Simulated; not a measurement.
# A series of single points on C

System: C (R-3m, 10 atoms in the cell).
Method: DFT PBEsol, scalar-relativistic, plane waves, PAW, PAW set soft_1, no spin polarisation.

The 7 runs differ only in the geometry, by a strain of the cell at fixed fractional positions. Against run 4, the strain is εzz = η. The structure derives from an entry of the Crystallography Open Database.

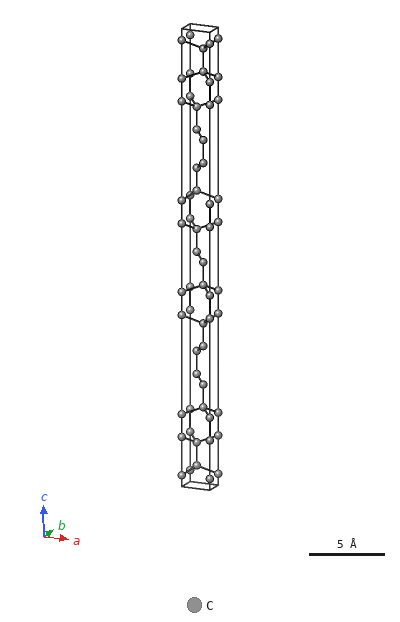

Figure 1. The structure of run 4 (ball-and-stick view of the cell 3 times as large as that of the calculation, set on its symmetry axes, seen slightly off an axis). An atom can appear more than once, as a periodic image.

### Input of run 4
```yaml
crystal:
  lattice:
    - [1.27845, 0.7381134516, 10.316217786]
    - [-1.27845, 0.7381134516, 10.316217786]
    - [0.0, -1.4762269033, 10.316217786]
  atoms:
    - { symbol: C, position: [0.0248220069, 0.0248220069, 0.0248220069] }
    - { symbol: C, position: [0.9751779931, 0.9751779931, 0.9751779931] }
    - { symbol: C, position: [0.1086877374, 0.1086877374, 0.1086877374] }
    - { symbol: C, position: [0.8913122626, 0.8913122626, 0.8913122626] }
    - { symbol: C, position: [0.1583652898, 0.1583652898, 0.1583652898] }
    - { symbol: C, position: [0.8416347102, 0.8416347102, 0.8416347102] }
    - { symbol: C, position: [0.3748635523, 0.3748635523, 0.3748635523] }
    - { symbol: C, position: [0.6251364477, 0.6251364477, 0.6251364477] }
    - { symbol: C, position: [0.4253181912, 0.4253181912, 0.4253181912] }
    - { symbol: C, position: [0.5746818088, 0.5746818088, 0.5746818088] }
basis:
  ecutwfc: 520.0
kpoints:
  mp_grid: { grid: [12, 12, 12] }
hamiltonian:
  xc: pbesol
  pseudopotentials: { kind: paw, paw: { folder: soft_1 } }
scf:
  occupations: { method: gaussian, width: 0.05 }
output:
  forces: true
  stress: true
  eigenvalues: true
```

Command:
```bash
dft run input.yaml --threads 2 --pin off --max-ram 4096MiB --backend cpu --events-out ev --progress --plain --runs-dir out
```

Run 5 differs from it as follows:
```diff
-    - [1.27845, 0.7381134516, 10.316217786]
-    - [-1.27845, 0.7381134516, 10.316217786]
-    - [0.0, -1.4762269033, 10.316217786]
+    - [1.27845, 0.7381134516, 10.5913333333]
+    - [-1.27845, 0.7381134516, 10.5913333333]
+    - [0.0, -1.4762269033, 10.5913333333]
```

### Results, with one run withheld

| run | strain parameter η (%) | free energy per atom, from the lowest run given (meV) | pressure (GPa) | gap on the mesh (eV) |
| --- | --- | --- | --- | --- |
| 1 | −7.9999 | 169.24 | 28.94 | 3.05 |
| 2 | −5.3332 | 68.91 | 10.77 | 3.46 |
| 3 | −2.6665 | 15.26 | −4.13 | 3.82 |
| 4 | 0.0000 | 0.00 | −16.33 | 4.11 |
| 5 | 2.6668 | ? | ? | ? |
| 6 | 5.3332 | 58.27 | −34.34 | 4.28 |
| 7 | 7.9999 | 121.38 | −40.84 | 3.79 |

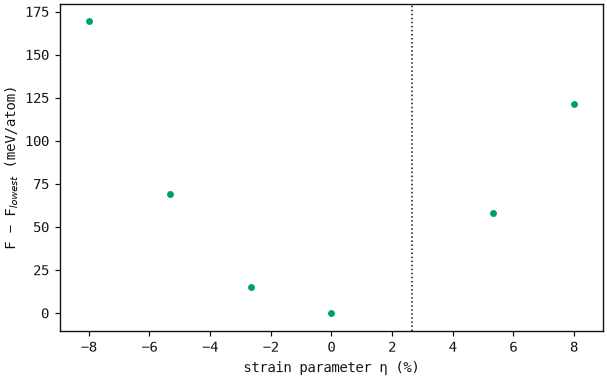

Figure 2. Free energy per atom of the runs given; the dotted line marks run 5.

What should run 5 give?

A cubic polynomial in the coordinate, fitted to the 6 runs given, misses them by at most 0.62 meV per atom. With x = η + 0.4444, it reads F = −0.34453 − 1.4744 x + 2.3494 x² − 0.055791 x³ (meV per atom). At run 5 it gives 16.13 meV per atom, and the run itself gives 16.24. The fit has its minimum at η = −0.1270 %. The gap on the mesh lies between 3.05 eV (run 1) and 4.28 eV (run 6); run 5 has 4.27 eV. These are gaps of this functional on this mesh, which can miss the band edges; they aren't the measured gap.

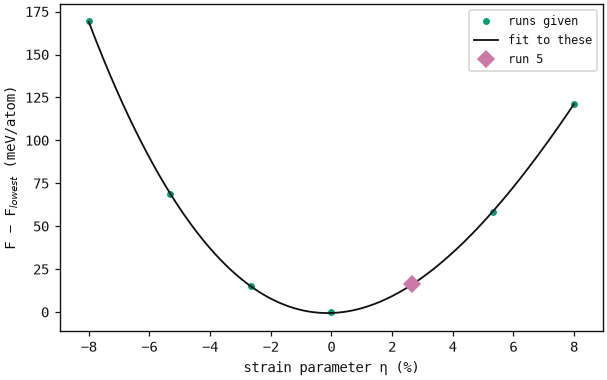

Figure 3. The fit and the withheld run.

### Output, shortened to warnings, some set-up lines, iterations and results (run 5)
```
Warning: [file] the record states the generating functional pbe (its physics header spells it `PBE`), which answers neither for hamiltonian.xc's functional nor for the pbesol family's — results may be inconsistent (PPs are generated against a specific XC)
Basis set: ecut = 520 eV, 1611 PW (Γ), FFT grids on a1−a3, a2−a3, a3, exchange–correlation on 40×40×160 points (8 copies of the dense FFT grid, shifted against one another)
Symmetry: 12 space group operations
k-points: 189 of 1728
Initial density: superposition of atomic densities (chi_scale 0.1, normalization cell)
[...]
SCF iter   1: F=—  HF=-2468.686384 eV  |F-HF|=—  |Δ(HF+E_count)|=         —  Δρ=1.23e-1  dr2=6.37e0  ethr=3.10e-3  ⟨swp⟩=6.2  Hψ=25987  notcnv=0  defer=39
SCF iter   2: F=—  HF=-2466.590806 eV  |F-HF|=—  |Δ(HF+E_count)|=    2.10e0  Δρ=5.13e-2  dr2=9.91e-1  ethr=3.10e-3  ⟨swp⟩=2.6  Hψ=12621  notcnv=0  defer=675
SCF iter   3: F=—  HF=-2466.301337 eV  |F-HF|=—  |Δ(HF+E_count)|=   2.89e-1  Δρ=4.18e-3  dr2=3.65e-3  ethr=2.48e-3  ⟨swp⟩=2.8  Hψ=9809  notcnv=0  defer=675
SCF iter   4: F=—  HF=-2466.302568 eV  |F-HF|=—  |Δ(HF+E_count)|=   1.23e-3  Δρ=4.97e-4  dr2=3.54e-4  ethr=9.12e-6  ⟨swp⟩=2.6  Hψ=8844  notcnv=0  defer=486
SCF iter   5: F=—  HF=-2466.302475 eV  |F-HF|=—  |Δ(HF+E_count)|=   9.33e-5  Δρ=1.45e-4  dr2=5.13e-6  ethr=8.86e-7  ⟨swp⟩=2.0  Hψ=7463  notcnv=0  defer=486
SCF iter   6: F=—  HF=-2466.302520 eV  |F-HF|=—  |Δ(HF+E_count)|=   4.52e-5  Δρ=3.74e-5  dr2=2.23e-7  ethr=1.28e-8  ⟨swp⟩=2.2  Hψ=8554  notcnv=0  defer=486
SCF iter   7: F=-2466.302520 eV  HF=-2466.302520 eV  |F-HF|=1.20e-8  |Δ(HF+E_count)|=   2.97e-7  Δρ=4.17e-6  dr2=1.57e-8  ethr=2.50e-10  ⟨swp⟩=9.9  Hψ=26494  notcnv=0
SCF 1 converged in 7 iterations: F = -2466.302520 eV  dr2 = 1.57e-8
SCF converged after 7 iterations
Free energy (F): -2466.302520 eV
Harris-Foulkes:  -2466.302520 eV  (|F-HF|=1.20e-8)
Internal energy: -2466.302520 eV  (E = F + TS)
E sigma→0 (E₀):  -2466.302520 eV
Fermi energy:    14.562848 eV
--- Per-component energies (eV) ---
  E_band       = 146.423590
  E_kinetic    = 876.854447
  E_local      = -571.711695  (includes V_loc(G=0)·N_el)
  E_nonlocal   = 227.896920
  E_hartree    = 134.844582
  E_xc         = -468.837959
  E_vxc        = -580.493632  (∫ρ·V_xc dr)
  E_paw        = -958.839961  (= ΣΔE_a)
  E_vpaw       = -75.811486  (= ΣTr[D̂ρ^β])
  E_aug_tail   = 0.000010  (compensation charges beyond the density's cutoff)
  E_ewald      = -1706.719869
  E_core_change = 0.211005  (= ΣΔE_core)
  E_smearing   = -0.000000  (= −TS)
  E_closure    = -0.000000  (closes the sum)
  Σ components = -2466.302520   (vs F -2466.302520, Δ=0.00e0)
--- Forces (eV/Å), atoms counted from 1 ---
  atom   1  C     -0.00000000    -0.00000000     0.03050868
  atom   2  C      0.00000000     0.00000000    -0.03050868
  atom   3  C     -0.00000000     0.00000000    -0.03386565
  atom   4  C      0.00000000    -0.00000000     0.03386565
  atom   5  C      0.00000000    -0.00000000     0.00686126
  atom   6  C     -0.00000000     0.00000000    -0.00686126
  atom   7  C      0.00000000     0.00000000    -0.05411161
  atom   8  C     -0.00000000    -0.00000000     0.05411161
  atom   9  C      0.00000000    -0.00000000     0.05221232
  atom  10  C     -0.00000000     0.00000000    -0.05221232
  max |Σ_I F_I| component: 9.25e-18 eV/Å
--- Stress (GPa, compression-positive) ---
      -23.986063       0.000000       0.000000
        0.000000     -23.986063       0.000000
        0.000000       0.000000     -30.860059
  P = ⅓ Tr σ = -26.2774 GPa (-262.774 kbar)
```

The program warns: the PAW datasets were made with another functional.

Timing: 7 timed runs behind this (PBEsol single point; inputs of 10 atoms) needed 13 to 16 s of wall time each (median 15 s), on 2 threads of Arm Neoverse V1. The hosts were shared, so the times are rough. The program was a development build.
